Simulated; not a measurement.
Geometry relaxation, with input and output: ZrS

The run: geometry relaxation of ZrS (Fm-3m, 12 atoms in the cell). Method and program: DFT PBEsol, scalar-relativistic, plane waves, PAW, no spin polarisation.

The structure derives from an entry of the Crystallography Open Database. It belongs to a series of runs on one base structure; here: 0 of 6 Zr sites taken by Ti, cell and atoms relaxed. Figures and captions count atoms from 1; the log counts them from 0 in places.

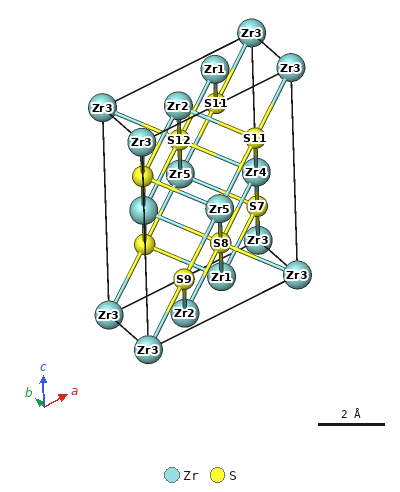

Fig. 1: The structure as given in the input (ball-and-stick view of the cell of the calculation, seen slightly off an axis; atoms are numbered from 1 in the order of the input). An atom can appear more than once, as a periodic image.

Input
```yaml
crystal:
  lattice:
    - [-5.1661507002, -2.5830753501, -2.5830753501]
    - [-2.5830753501, -5.1661507002, 2.5830753501]
    - [-5.1661507002, 2.5830753501, 2.5830753501]
  atoms:
    - { symbol: Zr, position: [0.6666666667, 0.6666666667, 0.0] }
    - { symbol: Zr, position: [0.3333333333, 0.3333333333, 0.0] }
    - { symbol: Zr, position: [1.0, 0.0, 0.0] }
    - { symbol: Zr, position: [0.8333333333, 0.3333333333, 0.5] }
    - { symbol: Zr, position: [0.5, 1.0, 0.5] }
    - { symbol: Zr, position: [0.1666666667, 0.6666666667, 0.5] }
    - { symbol: S, position: [0.9166666667, 0.6666666667, 0.25] }
    - { symbol: S, position: [0.5833333333, 0.3333333333, 0.25] }
    - { symbol: S, position: [0.25, 0.0, 0.25] }
    - { symbol: S, position: [0.0833333333, 0.3333333333, 0.75] }
    - { symbol: S, position: [0.75, 0.0, 0.75] }
    - { symbol: S, position: [0.4166666667, 0.6666666667, 0.75] }
basis:
  ecutwfc: 420
kpoints:
  mp_grid: { grid: [8, 8, 6] }
hamiltonian:
  xc: pbesol
scf:
  occupations: { method: gaussian, width: 0.1 }
output:
  forces: true
  stress: true
  eigenvalues: true
relax:
  adjacent_minimum: "off"
  f_tol: 0.015
  max_steps: 60
  cell: { stress_tol: 0.15 }
```

Command:
```bash
dft run input.yaml --threads 2 --pin off --max-ram 5120MiB --backend cpu --events-out ev --progress --plain --runs-dir out
```

Log
```
Engine: dft, aarch64-unknown-linux-gnu
Pseudopotentials: kind: paw
Pseudopotential: Zr, paw, valence charge 12, recommended cutoff 420 eV (normal), Zr.paw
Pseudopotential: S, paw, valence charge 6, recommended cutoff 420 eV (normal), S.paw
Functional definition: PBEsol
  exchange = pbesol_x
  correlation = pbesol_c
Crystal: 12 atoms, lattice volume = 206.820 Å³
Basis set: ecut = 420 eV, 4021 PW (Γ), exchange–correlation on 90×90×90 points (8 copies of the dense FFT grid, shifted against one another)
Bands: 66, of which v1, the nominal top of the filled ones, is band 54 counted from 1 (53 counted from 0)
Symmetry: 24 space group operations
Space group: Fm-3m (ITA 225), of the structure as read, at distance tolerance 5.9e-5 Å
k-points: 114 of 384
Non-local potential: Zr, projectors of the file, l = 0: 3, l = 1: 2, l = 2: 2, l = 3: 2
Non-local potential: S, projectors of the file, l = 0: 2, l = 1: 2, l = 2: 2
PAW form: soft (Blöchl's): semilocal exchange-correlation on the pseudo side does not see the compensation charge
PAW frozen core: Zr, regenerated for the run's functional, and the local potential with it (the file was generated under x = pbe(κ = 0.804, μ = 0.2195149727645171), c = pbe(β = 0.06672455060314922))
PAW frozen core: S, regenerated for the run's functional, and the local potential with it (the file was generated under x = pbe(κ = 0.804, μ = 0.2195149727645171), c = pbe(β = 0.06672455060314922))
PAW one-centre angular grid: Zr, 590 points (default); XC on 64 Gauss nodes
PAW one-centre angular grid: S, 110 points (default); XC on 64 Gauss nodes
Initial density: superposition of atomic densities (neutral atoms: chi_scale 0, normalization atom), corrected by the library's trained network
Initial wavefunctions: pseudopotential atomic-orbital guess
Functional: x = pbesol(κ = 0.804, μ = 0.12345679012345678), c = pbesol(β = 0.046)
SCF iter   1: F=—  HF=-30099.677933 eV  |F-HF|=—  |Δ(HF+E_count)|=         —  Δρ=4.48e-3  dr2=4.77e-2  ethr=1.77e-3  ⟨swp⟩=6.1  Hψ=29444  notcnv=0
preconditioner: auto → Kerker (q_TF=auto, 2.448 Å⁻¹)  [metal: Δε(μ)=0.019 eV  Ē_g=7.939 eV  σ=0.100 eV  W_gap=0.10  n_scr=58 (ndim 8)  ℏωp=20.0 eV  f_vac=0.000  D(μ)=7.02/eV (n_scr^D=58)]
SCF iter   2: F=—  HF=-30099.662252 eV  |F-HF|=—  |Δ(HF+E_count)|=   1.57e-2  Δρ=2.44e-3  dr2=1.40e-2  ethr=4.42e-5  ⟨swp⟩=2.6  Hψ=13413  notcnv=0  defer=3
SCF iter   3: F=—  HF=-30099.658370 eV  |F-HF|=—  |Δ(HF+E_count)|=   3.88e-3  Δρ=4.02e-4  dr2=3.81e-4  ethr=1.30e-5  ⟨swp⟩=2.0  Hψ=10485  notcnv=0  defer=3
SCF iter   4: F=—  HF=-30099.658325 eV  |F-HF|=—  |Δ(HF+E_count)|=   4.44e-5  Δρ=1.04e-4  dr2=1.54e-5  ethr=3.53e-7  ⟨swp⟩=2.1  Hψ=10817  notcnv=0  defer=3
SCF iter   5: F=—  HF=-30099.658220 eV  |F-HF|=—  |Δ(HF+E_count)|=   1.05e-4  Δρ=2.25e-5  dr2=9.66e-7  ethr=1.43e-8  ⟨swp⟩=2.1  Hψ=11627  notcnv=0  defer=3
SCF iter   6: F=-30099.658220 eV  HF=-30099.658220 eV  |F-HF|=2.25e-9  |Δ(HF+E_count)|=   1.11e-7  Δρ=3.92e-6  dr2=1.67e-8  ethr=9.26e-11  ⟨swp⟩=9.9  Hψ=30786  notcnv=0
the search or the solves at the SCF's close seem to have found levels that the self-consistency loop had missed (the run counts 1). By its estimate they hold under 1e-12 electrons; where the run keeps them, the occupations were computed again with them
SCF 1 converged in 6 iterations: F = -30099.658220 eV  dr2 = 1.67e-8
  greatest PAW one-centre occupation: 0.996 electrons in one spin orbital (limit 2), on the Zr atom at site 5 (counted from 0), in its partial waves of l = 0
relax step   1: F+E_penalty+E_count = -30099.65821987 eV  Δ(F+E_penalty+E_count) = +0.000e0 eV  max|allowed force component| = 1.491e-25 eV/Å  Δτ_max = 0.0000 Å  P = -0.066 GPa  Ω = 206.820 Å³  (6 SCF iters, dr2 threshold 1.00e-7 eV, accepted)
Initial density: handed on by an earlier stage of this run
Initial wavefunctions: pseudopotential atomic-orbital guess (no wavefunctions were taken with the density)
iter 1 solved again at ethr=2.56e-8 eV; its pass at ethr=3.10e-3 eV (dr2=2.77e-5 eV) is discarded
SCF iter   1: F=—  HF=-30099.658324 eV  |F-HF|=—  |Δ(HF+E_count)|=         —  Δρ=3.90e-6  dr2=1.62e-8  ethr=2.56e-8  ⟨swp⟩=4.2  Hψ=52652  notcnv=0
preconditioner: auto → Kerker (q_TF=auto, 2.448 Å⁻¹)  [metal: Δε(μ)=0.010 eV  Ē_g=7.954 eV  σ=0.100 eV  W_gap=0.06  n_scr=58 (ndim 8)  ℏωp=20.0 eV  f_vac=0.000  D(μ)=7.04/eV (n_scr^D=58)]
SCF iter   2: F=—  HF=-30099.658220 eV  |F-HF|=—  |Δ(HF+E_count)|=   1.04e-4  Δρ=2.35e-6  dr2=6.61e-9  ethr=1.50e-11  ⟨swp⟩=2.7  Hψ=13966  notcnv=0
SCF iter   3: F=-30099.658220 eV  HF=-30099.658220 eV  |F-HF|=5.82e-11  |Δ(HF+E_count)|=   1.87e-9  Δρ=4.03e-7  dr2=2.73e-10  ethr=1.00e-12  ⟨swp⟩=4.8  Hψ=31487  notcnv=0
the search or the solves at the SCF's close seem to have found levels that the self-consistency loop had missed (the run counts 1). By its estimate they hold under 1e-12 electrons; where the run keeps them, the occupations were computed again with them
SCF 2 converged in 3 iterations: F = -30099.658220 eV  dr2 = 2.73e-10
relax step   2: F+E_penalty+E_count = -30099.65821987 eV  Δ(F+E_penalty+E_count) = -1.433e-9 eV  max|allowed force component| = 8.750e-27 eV/Å  Δτ_max = 0.0000 Å  P = -0.066 GPa  Ω = 206.820 Å³  stress off target by 1.44e-1 GPa  SCF on the basis re-selected at this cell (its energy is not comparable with the rows above)  (3 SCF iters)
basis re-selected at this cell: Δ(F+E_penalty+E_count) = -1.433e-9 eV, ΔP = +0.000 GPa vs the last step (what re-selecting the basis moved, of the pressure what is left beyond the Pulay correction that the steps carried, after the strain that the cell walked since its last selection, with what the two solves' SCF thresholds leave and, on support functions, any second-order correction that the steps lacked; it is no measure of the basis error at this ecutwfc). This SCF's stress stands 1.44e-1 GPa from its target on what of the cell is left free (relax.cell.stress_tol is 1.50e-1 GPa) and its largest allowed force component is 8.75e-27 eV/Å (relax.f_tol is 1.50e-2 eV/Å): within both
SCF converged after 3 iterations
Free energy (F): -30099.658220 eV
Harris-Foulkes:  -30099.658220 eV  (|F-HF|=5.82e-11)
Internal energy: -30099.622998 eV  (E = F + TS)
E sigma→0 (E₀):  -30099.640609 eV
Entropy (-TS):   -0.035222 eV (-2.935 meV/atom)
Fermi energy:    15.282898 eV
--- Per-component energies (eV) ---
  E_band       = -360.972768
  E_kinetic    = 2678.884903
  E_local      = -4032.611425  (includes V_loc(G=0)·N_el)
  E_nonlocal   = 657.032083
  E_hartree    = 1273.363870
  E_xc         = -1558.012130
  E_vxc        = -1691.436598  (∫ρ·V_xc dr)
  E_paw        = -20906.596638  (= ΣΔE_a)
  E_vpaw       = -519.569567  (= ΣTr[D̂ρ^β])
  E_aug_tail   = 0.000162  (compensation charges beyond the density's cutoff)
  E_ewald      = -8213.049841
  E_core_change = 1.366018  (= ΣΔE_core)
  E_smearing   = -0.035222  (= −TS)
  E_closure    = -0.000000  (closes the sum)
  Σ components = -30099.658220   (vs F -30099.658220, Δ=0.00e0)
--- Forces (eV/Å), atoms counted from 1 ---
  atom   1  Zr     0.00000000     0.00000000    -0.00000000
  atom   2  Zr    -0.00000000     0.00000000     0.00000000
  atom   3  Zr    -0.00000000     0.00000000     0.00000000
  atom   4  Zr     0.00000000    -0.00000000     0.00000000
  atom   5  Zr     0.00000000    -0.00000000    -0.00000000
  atom   6  Zr    -0.00000000     0.00000000    -0.00000000
  atom   7  S      0.00000000    -0.00000000    -0.00000000
  atom   8  S      0.00000000     0.00000000     0.00000000
  atom   9  S     -0.00000000     0.00000000     0.00000000
  atom  10  S      0.00000000     0.00000000    -0.00000000
  atom  11  S      0.00000000     0.00000000    -0.00000000
  atom  12  S      0.00000000     0.00000000     0.00000000
  max |Σ_I F_I| component: 5.33e-27 eV/Å
--- Stress (GPa, compression-positive) ---
       -0.004008       0.040017       0.040017
        0.040017      -0.097564      -0.023872
        0.040017      -0.023872      -0.097564
  P = ⅓ Tr σ = -0.0664 GPa (-0.664 kbar)
--- Band table (eV; the first three rows and the last of 114) ---
  k-point 0: bands = ["-34.5047", "-34.4711", "-34.4631", "-34.4631", "-34.4631", "-34.4631", "-12.9277", "-12.8064", "-12.8064", "-12.7757", "-12.7757", "-12.7359", "-12.7359", "-12.6846", "-12.6846", "-12.5989", "-12.5989", "-12.5783", "-12.5783", "-12.5370", "-12.5361", "-12.5010", "-12.5004", "-12.4992", "-0.7618", "0.6076", "0.6076", "0.6076", "0.6076", "0.9873", "7.0110", "8.2285", "8.2285", "8.2403", "8.2403", "9.1292", "9.1299", "9.1736", "9.1736", "9.2348", "9.2348", "9.4582", "9.4582", "9.5546", "9.5546", "11.7665", "11.7666", "11.7674", "13.8022", "13.8034", "13.8036", "14.5241", "14.5250", "14.7586", "14.7586", "15.3907", "15.3907", "15.5110", "15.5110", "16.7048", "16.7048", "16.8573", "16.8579", "17.0442", "17.0442", "17.1824"]
  k-point 1: bands = ["-34.5025", "-34.4734", "-34.4631", "-34.4631", "-34.4631", "-34.4631", "-12.9006", "-12.7949", "-12.7949", "-12.7949", "-12.7949", "-12.7083", "-12.7083", "-12.7074", "-12.7074", "-12.5876", "-12.5876", "-12.5867", "-12.5867", "-12.5346", "-12.5337", "-12.5309", "-12.5029", "-12.5020", "-0.6631", "0.6076", "0.6076", "0.6076", "0.6076", "0.8397", "7.2653", "8.2341", "8.2341", "8.2348", "8.2348", "9.1988", "9.1988", "9.1995", "9.1995", "9.2319", "9.2327", "9.5112", "9.5112", "9.5115", "9.5115", "11.2034", "11.3800", "11.3808", "13.9710", "13.9718", "14.0297", "14.9428", "14.9428", "14.9436", "14.9436", "15.0311", "15.0320", "16.1450", "16.1471", "16.1471", "16.1474", "16.1474", "16.4963", "16.4969", "17.3269", "17.3269"]
  k-point 2: bands = ["-34.4964", "-34.4795", "-34.4631", "-34.4631", "-34.4631", "-34.4631", "-12.8255", "-12.8062", "-12.8062", "-12.7750", "-12.7750", "-12.7374", "-12.7374", "-12.6839", "-12.6839", "-12.6122", "-12.5998", "-12.5998", "-12.5775", "-12.5775", "-12.5279", "-12.5270", "-12.5096", "-12.5087", "-0.3850", "0.4700", "0.6075", "0.6075", "0.6077", "0.6077", "7.9580", "8.2292", "8.2292", "8.2399", "8.2399", "9.1729", "9.1729", "9.2352", "9.2352", "9.4579", "9.4579", "9.5365", "9.5373", "9.5549", "9.5549", "10.0977", "10.6783", "10.6790", "14.3693", "14.3733", "14.3740", "14.7594", "14.7594", "15.3333", "15.3905", "15.3905", "15.5107", "15.5107", "15.7427", "15.7433", "16.1812", "16.1821", "16.7042", "16.7042", "17.0436", "17.0436"]
  k-point 113: bands = ["-34.4837", "-34.4761", "-34.4761", "-34.4702", "-34.4612", "-34.4612", "-12.8096", "-12.8096", "-12.7959", "-12.7707", "-12.7707", "-12.7559", "-12.7271", "-12.7271", "-12.6096", "-12.6096", "-12.6082", "-12.5876", "-12.5794", "-12.5794", "-12.5470", "-12.5352", "-12.5352", "-12.5160", "0.2037", "0.3565", "0.4662", "0.4662", "0.4764", "0.4764", "7.9688", "7.9688", "8.2388", "8.5056", "8.8500", "8.8500", "9.0813", "9.0813", "9.4386", "9.4386", "9.6734", "9.7676", "9.7676", "9.7843", "9.7958", "9.7958", "10.0296", "10.2358", "13.1207", "13.9508", "13.9508", "14.5200", "14.5200", "14.8421", "14.9751", "15.8911", "16.0712", "16.0712", "16.4153", "16.7299", "16.7299", "16.7845", "16.7845", "17.1657", "17.4271", "17.5866"]
--- Relaxed structure (1 steps of the walk, 1 accepted, 1 SCFs on fresh bases) ---
  F+E_penalty+E_count = -30099.65821987 eV   max|allowed force component| = 8.750e-27 eV/Å   (the final SCF, on the basis selected at the relaxed cell)
  cell:  # Å, volume = 206.8200 Å³
    - [-5.1661507002, -2.5830753501, -2.5830753501]
    - [-2.5830753501, -5.1661507002, 2.5830753501]
    - [-5.1661507002, 2.5830753501, 2.5830753501]
  atoms:
    - { symbol: Zr, position: [0.6666666666666666, 0.6666666666666666, 0.0] }
    - { symbol: Zr, position: [0.33333333333333337, 0.3333333333333333, 4.476598438409079e-17] }
    - { symbol: Zr, position: [1.0, 0.0, 0.0] }
    - { symbol: Zr, position: [0.8333333333333334, 0.3333333333333333, 0.49999999999999994] }
    - { symbol: Zr, position: [0.5, 1.0, 0.5] }
    - { symbol: Zr, position: [0.16666666666666674, 0.6666666666666667, 0.49999999999999994] }
    - { symbol: S, position: [0.9166666666666665, 0.6666666666666666, 0.2499999999999999] }
    - { symbol: S, position: [0.5833333333333334, 0.33333333333333337, 0.24999999999999994] }
    - { symbol: S, position: [0.25, 0.0, 0.25] }
    - { symbol: S, position: [0.08333333333333337, 0.3333333333333333, 0.75] }
    - { symbol: S, position: [0.75, 0.0, 0.75] }
    - { symbol: S, position: [0.41666666666666674, 0.6666666666666666, 0.75] }
```

Trajectory as extended XYZ (Å, eV, eV/Å), 2 frames, from step=1 to step=2
```
12
Lattice="-5.1662 -2.5831 -2.5831 -2.5831 -5.1662 2.5831 -5.1662 2.5831 2.5831" Properties=species:S:1:pos:R:3:forces:R:3 step=1 energy=-30099.65822 pressure_GPa=-0.07
Zr   -5.1662   -5.1662    0.0000    0.0000   0.0000   0.0000
Zr   -2.5831   -2.5831    0.0000    0.0000   0.0000   0.0000
Zr   -5.1662   -2.5831   -2.5831    0.0000   0.0000   0.0000
Zr   -7.7492   -2.5831    0.0000    0.0000   0.0000   0.0000
Zr   -7.7492   -5.1662    2.5831    0.0000   0.0000   0.0000
Zr   -5.1662   -2.5831    2.5831    0.0000   0.0000   0.0000
S    -7.7492   -5.1662    0.0000    0.0000   0.0000   0.0000
S    -5.1662   -2.5831    0.0000    0.0000   0.0000   0.0000
S    -2.5831    0.0000    0.0000    0.0000   0.0000   0.0000
S    -5.1662    0.0000    2.5831    0.0000   0.0000   0.0000
S    -7.7492    0.0000    0.0000    0.0000   0.0000   0.0000
S    -7.7492   -2.5831    2.5831    0.0000   0.0000   0.0000
12
Lattice="-5.1662 -2.5831 -2.5831 -2.5831 -5.1662 2.5831 -5.1662 2.5831 2.5831" Properties=species:S:1:pos:R:3:forces:R:3 step=2 energy=-30099.65822 pressure_GPa=-0.07
Zr   -5.1662   -5.1662    0.0000    0.0000   0.0000   0.0000
Zr   -2.5831   -2.5831    0.0000    0.0000   0.0000   0.0000
Zr   -5.1662   -2.5831   -2.5831    0.0000   0.0000   0.0000
Zr   -7.7492   -2.5831    0.0000    0.0000   0.0000   0.0000
Zr   -7.7492   -5.1662    2.5831    0.0000   0.0000   0.0000
Zr   -5.1662   -2.5831    2.5831    0.0000   0.0000   0.0000
S    -7.7492   -5.1662    0.0000    0.0000   0.0000   0.0000
S    -5.1662   -2.5831    0.0000    0.0000   0.0000   0.0000
S    -2.5831    0.0000    0.0000    0.0000   0.0000   0.0000
S    -5.1662    0.0000    2.5831    0.0000   0.0000   0.0000
S    -7.7492    0.0000    0.0000    0.0000   0.0000   0.0000
S    -7.7492   -2.5831    2.5831    0.0000   0.0000   0.0000
```

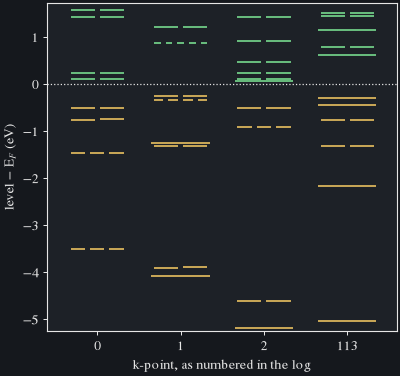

Fig. 2: Kohn–Sham levels near the Fermi level (dotted) at the few k-points that the log prints; levels within 0.02 eV of each other stand side by side. The system is metallic on the full mesh.

Summary

- outcome: converged
- space group (tolerance 0.01 Å): Fm-3m (225)
- electrons treated: 108
- free energy: −30099.6582 eV
- Fermi energy: 15.283 eV
- gap on the k-point mesh: none (metallic)
- pressure: −0.07 GPa
- final volume: 206.82 Å³
- largest force (length of the vector) at the end: under 0.001 eV/Å
- final cell: a = 6.327 Å, b = 6.327 Å, c = 6.327 Å, α = 80.41°, β = 70.53°, γ = 60.00°
- hardware: 2 threads of Arm Neoverse V2, 24 GiB of memory available, shared host
- wall time: 92 s (CPU time 3 min)
- peak memory: 1.3 GiB
